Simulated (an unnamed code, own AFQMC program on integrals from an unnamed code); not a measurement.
# AlHO (singlet): AFQMC on the coupled-cluster ladder at scale of all distances = 1.743, cc-pVDZ

How near does AFQMC come to the top of the ladder for AlHO (singlet)?

The runs use the unnamed code, Gaussian basis, and an in-house AFQMC program on its integrals; all values are calculated; cc-pVDZ, frozen cores.

Plan: PBE (unrestricted); r2SCAN (unrestricted); PBE0 (unrestricted); B3LYP (unrestricted); wB97M-V (unrestricted); B2PLYP (unrestricted); CCSD(T) on RHF; CCSDT(Q) on RHF; Phaseless AFQMC, CISD trial on RHF; Phaseless AFQMC, single-determinant trial on RHF; Phaseless AFQMC, CID trial on RHF; UHF; CCSD(T) on UHF; CCSDT(Q) on UHF; Phaseless AFQMC, single-determinant trial on UHF.

5 further runs of the same task are left out: 5 that didn't finish.

## (1) What is computed

The geometry derives from a PBE0/def2-TZVP stationary point (not a proven minimum). All distances are scaled together.

3 atoms, charge 0, spin multiplicity 1.

Atoms are counted from 1 here; the program's logs count them from 0.

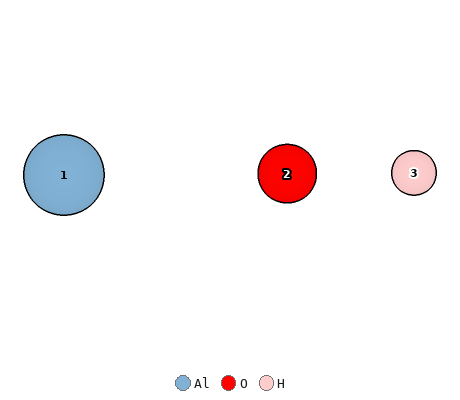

The structure; aluminium light blue, oxygen red, hydrogen pink; atoms are numbered from 1 in the order of the file.

## (2) PBE (unrestricted)

File in.yaml:

```yaml
crystal:
  periodic: [false, false, false]
  atoms:
    - {symbol: Al, position_ang: [0.000000, 0.000000, 2.497705]}
    - {symbol: O, position_ang: [0.000000, 0.000000, -0.420896]}
    - {symbol: H, position_ang: [0.000000, 0.000000, -2.076809]}
basis:
  gaussian: {orbitals: cc-pVDZ}
magnetization: {spin_polarized: true, initial_magnetization: 0}
hamiltonian: {xc: {name: PBE}}
output: {orbitals: {seedname: orbitals}}
```

Command:

```sh
$ dft run in.yaml --threads 1 --pin off --events-out ev --progress --plain --max-ram 1382MiB
```

The log of the run:

```text
Functional definition: PBE
  name "PBE"
  cite "Perdew, Burke & Ernzerhof, Phys. Rev. Lett. 77, 3865 (1996) doi:10.1103/PhysRevLett.77.3865"
  parent pbe
  parameter kappa = 0.804
  parameter beta = 0.06672455060314922
  exchange = pbe_x(kappa = kappa, mu = beta*pi^2/3)
  correlation = pbe_c(beta = beta)
446 factors; their error is unknown
mean field evaluation 1: about -8635.2055 eV, gradient 5.2e1 eV
mean field evaluation 2: about -8338.6599 eV, gradient 1.4e2 eV
mean field evaluation 4: about -8465.0132 eV, gradient 1.2e2 eV
mean field evaluation 8: about -8642.9128 eV, gradient 1.9e1 eV
mean field evaluation 16: about -8648.3997 eV, gradient 1.5e-5 eV
mean field evaluation 32: about -8648.4086 eV, gradient 1.0e-3 eV
mean field evaluation 64: about -8648.3988 eV, gradient 9.8e-1 eV
mean field evaluation 96: about -8645.2722 eV, gradient 2.1e1 eV
mean field evaluation 128: about -8648.3543 eV, gradient 1.8e0 eV
mean field evaluation 160: about -8647.6758 eV, gradient 1.6e0 eV
mean field -8648.40863973 eV, -317.8231554080 hartree, gradient 4.5e-6 eV, S^2 0.142460; 11 other end points of the search recorded, 0 dependent functions left out
reference -8648.40867280 eV, -317.8231566235 hartree; 11, 11 occupied and 26, 26 virtual orbitals, 446 factors
Total energy: -8648.40867280 eV, -317.8231566235 hartree
```

Run time: 8 s. Hardware: 1 thread of Intel Xeon Platinum 8175M at 2.50GHz (Skylake/Cascade Lake), shared host.

From the report: ⟨S²⟩ of the determinant 0.142 (pure singlet: 0.00).

## (3) r2SCAN (unrestricted)

in.yaml, as its differences from that of step 2:

```diff
@@ -9,3 +9,2 @@
 magnetization: {spin_polarized: true, initial_magnetization: 0}
-hamiltonian: {xc: {name: PBE}}
-output: {orbitals: {seedname: orbitals}}
+hamiltonian: {xc: {name: r2SCAN}}
```

Same command.

The log of the run, shortened:

```text
Functional definition: r2SCAN
  name "r2SCAN"
  cite "Furness, Kaplan, Ning, Perdew & Sun, J. Phys. Chem. Lett. 11, 8208 (2020) doi:10.1021/acs.jpclett.0c02405"
  cite "Furness, Kaplan, Ning, Perdew & Sun, J. Phys. Chem. Lett. 11, 9248 (2020) doi:10.1021/acs.jpclett.0c03077"
  parent r2scan
[...]
446 factors; their error is unknown
[...]
mean field -8651.93106039 eV, -317.9526019799 hartree, gradient 9.7e-6 eV, S^2 0.453008; 14 other end points of the search recorded, 0 dependent functions left out
reference -8651.93107408 eV, -317.9526024829 hartree; 11, 11 occupied and 26, 26 virtual orbitals, 446 factors
Total energy: -8651.93107408 eV, -317.9526024829 hartree
```

Wall time 23 s (1 thread of Intel Xeon Platinum 8175M at 2.50GHz (Skylake/Cascade Lake), shared host).

From the report: ⟨S²⟩ of the determinant 0.453 (pure singlet: 0.00).

## (4) PBE0 (unrestricted)

in.yaml, as its differences from that of step 3:

```diff
@@ -9,2 +9,3 @@
 magnetization: {spin_polarized: true, initial_magnetization: 0}
-hamiltonian: {xc: {name: r2SCAN}}
+hamiltonian: {xc: {name: PBE0}}
+output: {orbitals: {seedname: orbitals}}
```

The command is unchanged.

The log of the run, shortened:

```text
Functional definition: PBE0
  name "PBE0"
  cite "Adamo & Barone, J. Chem. Phys. 110, 6158 (1999) doi:10.1063/1.478522"
  cite "Perdew, Burke & Ernzerhof, Phys. Rev. Lett. 77, 3865 (1996) doi:10.1103/PhysRevLett.77.3865"
  parent pbe
[...]
353 factors; integrals over basis functions are off by at most 1.6e-3 eV
[...]
mean field -8648.21531399 eV, -317.8160508182 hartree, gradient 9.6e-6 eV, S^2 0.637243; 8 other end points of the search recorded, 0 dependent functions left out
reference -8648.21533970 eV, -317.8160517631 hartree; 11, 11 occupied and 26, 26 virtual orbitals, 353 factors
Total energy: -8648.21533970 eV, -317.8160517631 hartree
```

Run time: 5 s. Hardware: 1 thread of Intel Xeon Platinum 8175M at 2.50GHz (Skylake/Cascade Lake), shared host.

From the report: ⟨S²⟩ of the determinant 0.637 (pure singlet: 0.00). The determinant is far from a pure spin state, so its energy mixes those of several spin states (harmless only where they are near-degenerate, as at dissociation).

## (5) B3LYP (unrestricted)

in.yaml, as its differences from that of step 4:

```diff
@@ -9,3 +9,2 @@
 magnetization: {spin_polarized: true, initial_magnetization: 0}
-hamiltonian: {xc: {name: PBE0}}
-output: {orbitals: {seedname: orbitals}}
+hamiltonian: {xc: {name: B3LYP}}
```

The command is unchanged.

The log of the run, shortened:

```text
Functional definition: B3LYP
  name "B3LYP"
  cite "Stephens, Devlin, Chabalowski & Frisch, J. Phys. Chem. 98, 11623 (1994) doi:10.1021/j100096a001"
  cite "Becke, Phys. Rev. A 38, 3098 (1988) doi:10.1103/PhysRevA.38.3098"
  cite "Lee, Yang & Parr, Phys. Rev. B 37, 785 (1988) doi:10.1103/PhysRevB.37.785"
  cite "Vosko, Wilk & Nusair, Can. J. Phys. 58, 1200 (1980) doi:10.1139/p80-159"
[...]
353 factors; integrals over basis functions are off by at most 1.6e-3 eV
[...]
mean field -8654.46022696 eV, -318.0455471371 hartree, gradient 1.4e-5 eV, S^2 0.405263; 9 other end points of the search recorded, 0 dependent functions left out
reference -8654.46043335 eV, -318.0455547218 hartree; 11, 11 occupied and 26, 26 virtual orbitals, 353 factors
Total energy: -8654.46043335 eV, -318.0455547218 hartree
```

It took 5.5 s on 1 thread of Intel Xeon Platinum 8175M at 2.50GHz (Skylake/Cascade Lake), shared host.

From the report: ⟨S²⟩ of the determinant 0.405 (pure singlet: 0.00).

## (6) wB97M-V (unrestricted)

in.yaml, as its differences from that of step 5:

```diff
@@ -9,2 +9,3 @@
 magnetization: {spin_polarized: true, initial_magnetization: 0}
-hamiltonian: {xc: {name: B3LYP}}
+hamiltonian: {xc: {name: wB97M-V}}
+output: {orbitals: {seedname: orbitals}}
```

Same command.

The log of the run, shortened:

```text
Functional definition: wB97M-V
  name "wB97M-V"
  cite "Mardirossian & Head-Gordon, J. Chem. Phys. 144, 214110 (2016) doi:10.1063/1.4952647"
  cite "Becke, J. Chem. Phys. 107, 8554 (1997) doi:10.1063/1.475007"
  cite "Vydrov & Van Voorhis, J. Chem. Phys. 133, 244103 (2010) doi:10.1063/1.3521275"
  # Of w^i u^j: cxij and so on, Table III.
[...]
  gx(w, u) = 1 - cx + cx01*u + cx10*w
  gss(w, u) = css00 + css04*u^4 + css10*w + css20*w^2 + css43*w^4*u^3
  gos(w, u) = cos00 + cos10*w + (cos20 + cos21*u)*w^2 + (cos60 + cos61*u)*w^6
[...]
      + integral(e_c_pw_mod_opposite_spin*gos(b97_w_opposite, b97_u_opposite)) + vv10(b, c)
353 factors; integrals over basis functions are off by at most 1.6e-3 eV
111 factors; integrals over basis functions are off by at most 5.1e-5 eV
[...]
mean field -8652.45093239 eV, -317.9717069234 hartree, gradient 8.7e-6 eV, S^2 0.000000; 3 other end points of the search recorded, 0 dependent functions left out
reference -8652.45096995 eV, -317.9717083037 hartree; 11, 11 occupied and 26, 26 virtual orbitals, 353 factors
Total energy: -8652.45096995 eV, -317.9717083037 hartree
```

Run time: 6.5 s. Hardware: 1 thread of Intel Xeon Platinum 8175M at 2.50GHz (Skylake/Cascade Lake), shared host.

From the report: ⟨S²⟩ of the determinant 0.000 (pure singlet: 0.00).

## (7) B2PLYP (unrestricted)

in.yaml, as its differences from that of step 6:

```diff
@@ -9,3 +9,3 @@
 magnetization: {spin_polarized: true, initial_magnetization: 0}
-hamiltonian: {xc: {name: wB97M-V}}
-output: {orbitals: {seedname: orbitals}}
+hamiltonian: {xc: {name: B2PLYP}}
+correlation: {electrons: outside_noble_gas}
```

Launched as before.

The log of the run, shortened:

```text
Functional definition: B2PLYP
  name "B2PLYP"
  cite "Grimme, J. Chem. Phys. 124, 034108 (2006) doi:10.1063/1.2148954"
  cite "Becke, Phys. Rev. A 38, 3098 (1988) doi:10.1103/PhysRevA.38.3098"
  cite "Lee, Yang & Parr, Phys. Rev. B 37, 785 (1988) doi:10.1103/PhysRevB.37.785"
[...]
353 factors; integrals over basis functions are off by at most 1.6e-3 eV
[...]
mean field -8646.66110514 eV, -317.7589346963 hartree, gradient 7.0e-8 eV, S^2 1.285693; 15 other end points of the search recorded, 0 dependent functions left out
6 core orbitals not correlated: weight in the atoms' cores, before any rotation towards them, 1.000 or more for the frozen orbitals, at most 0.000 for the correlated occupied ones
reference -8646.66124495 eV, -317.7589398343 hartree; 5, 5 occupied and 26, 26 virtual orbitals, 353 factors
second order -6.10564349 eV of doubles, -0.00000000 eV of singles
Total energy: -8648.30976869 eV, -317.8195219645 hartree
```

Run time: 15 s. Hardware: 1 thread of Intel Xeon Platinum 8175M at 2.50GHz (Skylake/Cascade Lake), shared host.

From the report: ⟨S²⟩ of the determinant 1.286 (pure singlet: 0.00). The determinant is far from a pure spin state, so its energy mixes those of several spin states (harmless only where they are near-degenerate, as at dissociation).

## (8) CCSD(T) on RHF

in.yaml, as its differences from that of step 7:

```diff
@@ -8,4 +8,3 @@
   gaussian: {orbitals: cc-pVDZ}
-magnetization: {spin_polarized: true, initial_magnetization: 0}
-hamiltonian: {xc: {name: B2PLYP}}
-correlation: {electrons: outside_noble_gas}
+magnetization: {spin_polarized: false}
+correlation: {method: ccsd_t, electrons: outside_noble_gas, hamiltonian_folder: ham}
```

Launched as before.

The log of the run, shortened:

```text
Functional definition: HF
  name "HF"
  cite "Fock, Z. Phys. 61, 126 (1930) doi:10.1007/BF01340294"
  parent pbe
[...]
353 factors; integrals over basis functions are off by at most 1.6e-3 eV
[...]
mean field -8628.60749346 eV, -317.0954767044 hartree, gradient 1.2e-6 eV, S^2 0.000000; 3 other end points of the search recorded, 0 dependent functions left out; unrestricted orbitals would lower it
[...]
unrestricted determinant -8630.68873722 eV, -317.1719610018 hartree, S^2 1.7208
6 core orbitals not correlated: weight in the atoms' cores, before any rotation towards them, 1.000 or more for the frozen orbitals, at most 0.000 for the correlated occupied ones
reference -8628.60749346 eV, -317.0954767044 hartree; 5, 5 occupied and 26, 26 virtual orbitals, 353 factors
second order -6.72452354 eV of doubles, -0.00000000 eV of singles
cycle   1  -6.86484484 eV  change   -1.4e-1 eV  update   1.8e-1
[...]
cycle  17  -7.72914051 eV  change    8.3e-7 eV  update   2.3e-6
perturbative correction -0.62268730 eV, -0.0228833362 hartree
Total energy: -8636.95932127 eV, -317.4024007154 hartree
```

Wall time 4.4 s (1 thread of Intel Xeon Platinum 8175M at 2.50GHz (Skylake/Cascade Lake), shared host).

From the report: correlation -8.3518 eV; T1 0.113; largest double amplitude 0.17.

This run also writes the integrals to the folder ham.

## (9) CCSDT(Q) on RHF

in.yaml, as its differences from that of step 8:

```diff
@@ -9,2 +9,2 @@
 magnetization: {spin_polarized: false}
-correlation: {method: ccsd_t, electrons: outside_noble_gas, hamiltonian_folder: ham}
+correlation: {method: ccsdt_q, electrons: outside_noble_gas}
```

The command is unchanged.

The log of the run, shortened:

```text
Functional definition: HF
  name "HF"
  cite "Fock, Z. Phys. 61, 126 (1930) doi:10.1007/BF01340294"
  parent pbe
[...]
612 factors; integrals over basis functions are off by at most 2.6e-7 eV
[...]
mean field -8628.60755638 eV, -317.0954790166 hartree, gradient 1.3e-6 eV, S^2 0.000000; 3 other end points of the search recorded, 0 dependent functions left out; unrestricted orbitals would lower it
6 core orbitals not correlated: weight in the atoms' cores, before any rotation towards them, 1.000 or more for the frozen orbitals, at most 0.000 for the correlated occupied ones
reference -8628.60755638 eV, -317.0954790166 hartree; 5, 5 occupied and 26, 26 virtual orbitals, 612 factors
second order -6.72460705 eV of doubles, -0.00000000 eV of singles
cycle   1  -6.86488095 eV  change   -1.4e-1 eV  update   1.9e-1
[...]
cycle  32  -8.29505002 eV  change   -2.6e-7 eV  update   1.0e-6
perturbative correction -1.59249897 eV, -0.0585232578 hartree
WARN: the results are in doubt because among natural orbitals full CI differs from the method by +0.642 eV
Total energy: -8638.49510537 eV, -317.4588397402 hartree
In doubt: among natural orbitals full CI differs from the method by +0.642 eV
```

It took 4.5 s on 1 thread of Intel Xeon Platinum 8175M at 2.50GHz (Skylake/Cascade Lake), shared host.

From the report: correlation -9.8875 eV; T1 0.160; largest double amplitude 0.19. Mind the lines of doubt at the end of the log.

## (10) Phaseless AFQMC, CISD trial on RHF

It reads the integrals that the CCSD(T) run on this determinant wrote.

Command:

```sh
$ afqmc ham --method phaseless --trial cisd --walkers 60 --populations 1 --least-time 40 --time-step 0.005 --steps-per-block 50 --equilibration-blocks 40 --max-blocks 300 --target-error 0.00076 --factor-cut 1e-05 --seed 8682 --release-times 0.24,0.51,0.99,1.62,2.4 --release-step 0.03 --release-every 4 --taylor-order 6
```

The log of the run:

```text
orbitals 31  electrons 5 5  factors 193 of 353
reference energy -317.09547670 Eh
CCSD correlation -0.28404054 Eh in 18 cycles, weight of the determinant in the CISD state 0.6671
energy of the start -317.379517 Eh
 block  time / (1/Eh)  mean weight  energy / Eh
     1     0.250  1.0006  -317.375685
     2     0.500  1.0007  -317.379325
     3     0.750  0.9998  -317.377104
     4     1.000  1.0006  -317.378188
     5     1.250  0.9988  -317.381100
     6     1.500  0.9986  -317.381946
     7     1.750  1.0010  -317.388230
     8     2.000  1.0022  -317.385529
     9     2.250  0.9996  -317.384206
    10     2.500  1.0026  -317.387318
    17     4.250  0.9985  -317.395071
    25     6.250  1.0004  -317.413472
    33     8.250  0.9968  -317.432839
    41    10.250  1.0011  -317.418828
    49    12.250  1.0001  -317.374697
    57    14.250  0.9998  -317.402835
    65    16.250  1.0031  -317.390626
    73    18.250  1.0028  -317.389844
    81    20.250  1.0029  -317.395443
    89    22.250  0.9993  -317.421999
    97    24.250  0.9961  -317.370819
   105    26.250  0.9985  -317.401066
   113    28.250  1.0023  -317.373826
   121    30.250  1.0003  -317.379542
   129    32.250  0.9993  -317.391918
   137    34.250  1.0002  -317.420504
   145    36.250  0.9974  -317.414271
   153    38.250  0.9956  -317.369816
   161    40.250  0.9989  -317.407454
   169    42.250  0.9988  -317.350485
   177    44.250  1.0011  -317.418277
   185    46.250  1.0042  -317.378526
   193    48.250  1.0024  -317.400126
   201    50.250  0.9981  -317.406769
   209    52.250  1.0014  -317.373843
   217    54.250  0.9985  -317.391054
   225    56.250  1.0015  -317.444688
   233    58.250  0.9996  -317.373748
   241    60.250  1.0013  -317.467187
   249    62.250  0.9968  -317.385666
   257    64.250  0.9986  -317.396096
   265    66.250  0.9979  -317.386950
   273    68.250  0.9987  -317.435767
   281    70.250  0.9985  -317.403359
   289    72.250  1.0013  -317.429884
   297    74.250  0.9891  -317.457247
   305    76.250  0.9980  -317.404973
   313    78.250  1.0024  -317.361867
   321    80.250  0.9998  -317.419421
   329    82.250  0.9999  -317.408506
   337    84.250  0.9993  -317.371406
blocks merged  error / Eh  count
     1  0.001431  300
     2  0.001799  150
     4  0.002144  75
     8  0.002338  37
    16  0.002388  18
    32  0.002895  9
released: time / (1/Eh)  energy / Eh  error  mean overlap
  0.24  -317.394358  0.003082  1.0116
  0.51  -317.399907  0.004093  0.9968
  0.99  -317.404837  0.007509  1.0092
  1.62  -317.409313  0.009176  0.9815
  2.40  -317.428387  0.016389  0.9708
energy -317.395916 +/- 0.002388 Eh
```

Energy -8636.7829 ± 0.0650 eV. The run doesn't count as converged. Caveats: constraint bias not in the error; error above the target.

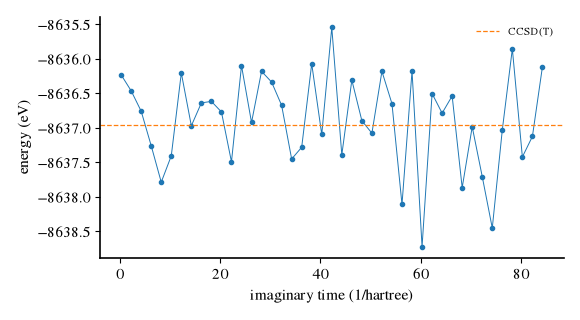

Block energies along the walk.

## (11) Phaseless AFQMC, single-determinant trial on RHF

It reads the integrals that the CCSD(T) run on this determinant wrote.

Command:

```sh
$ afqmc ham --method phaseless --trial hf --walkers 120 --populations 1 --least-time 40 --time-step 0.005 --steps-per-block 20 --equilibration-blocks 160 --max-blocks 600 --target-error 0.00228 --factor-cut 1e-05 --seed 9059 --taylor-order 6
```

The log of the run:

```text
orbitals 31  electrons 5 5  factors 193 of 353
reference energy -317.09547670 Eh
CCSD correlation -0.28404054 Eh in 18 cycles, weight of the determinant in the CISD state 0.6671
energy of the start -317.095477 Eh
 block  time / (1/Eh)  mean weight  energy / Eh
     1     0.100  0.9996  -317.160789
     2     0.200  1.0010  -317.221973
     3     0.300  1.0014  -317.252540
     4     0.400  1.0016  -317.275885
     5     0.500  1.0019  -317.303477
     6     0.600  1.0008  -317.287177
     7     0.700  1.0016  -317.282128
     8     0.800  1.0006  -317.298025
     9     0.900  1.0008  -317.325713
    10     1.000  1.0004  -317.330476
    20     2.000  0.9999  -317.369797
    39     3.900  1.0019  -317.378395
    58     5.800  1.0001  -317.378958
    77     7.700  0.9984  -317.332125
    96     9.600  1.0023  -317.364307
   115    11.500  1.0008  -317.388648
   134    13.400  0.9997  -317.426087
   153    15.300  1.0032  -317.469075
   172    17.200  0.9996  -317.405245
   191    19.100  1.0029  -317.384559
   210    21.000  1.0003  -317.482454
   229    22.900  0.9959  -317.386969
   248    24.800  0.9976  -317.405451
   267    26.700  0.9999  -317.388753
   286    28.600  1.0012  -317.432252
   305    30.500  0.9982  -317.360471
   324    32.400  0.9969  -317.400759
   343    34.300  0.9996  -317.382500
   362    36.200  0.9973  -317.417059
   381    38.100  1.0012  -317.398720
   400    40.000  1.0014  -317.519594
   419    41.900  1.0001  -317.425007
   438    43.800  0.9994  -317.373278
   457    45.700  1.0010  -317.424297
   476    47.600  0.9986  -317.384149
   495    49.500  0.9995  -317.467736
   514    51.400  0.9977  -317.434487
   533    53.300  0.9974  -317.358737
   552    55.200  1.0021  -317.451022
   571    57.100  0.9988  -317.373292
   590    59.000  1.0027  -317.394150
   609    60.900  1.0021  -317.435807
   628    62.800  1.0023  -317.468363
   647    64.700  1.0002  -317.390910
   666    66.600  1.0013  -317.422937
   685    68.500  0.9979  -317.410499
   704    70.400  1.0023  -317.413736
   723    72.300  1.0005  -317.443516
   742    74.200  0.9992  -317.403311
blocks merged  error / Eh  count
     1  0.001680  600
     2  0.002100  300
     4  0.002604  150
     8  0.002967  75
    16  0.003161  37
    32  0.003555  18
    64  0.002578  9
energy -317.410396 +/- 0.003555 Eh
```

Energy -8637.1769 ± 0.0967 eV. Caveats: constraint bias not in the error; error above the target.

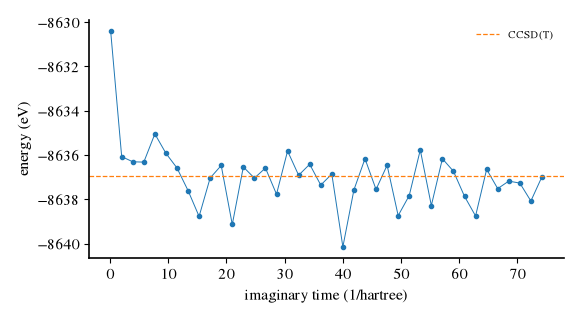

Block energies along the walk.

(Part 1 of 2 ends here.)
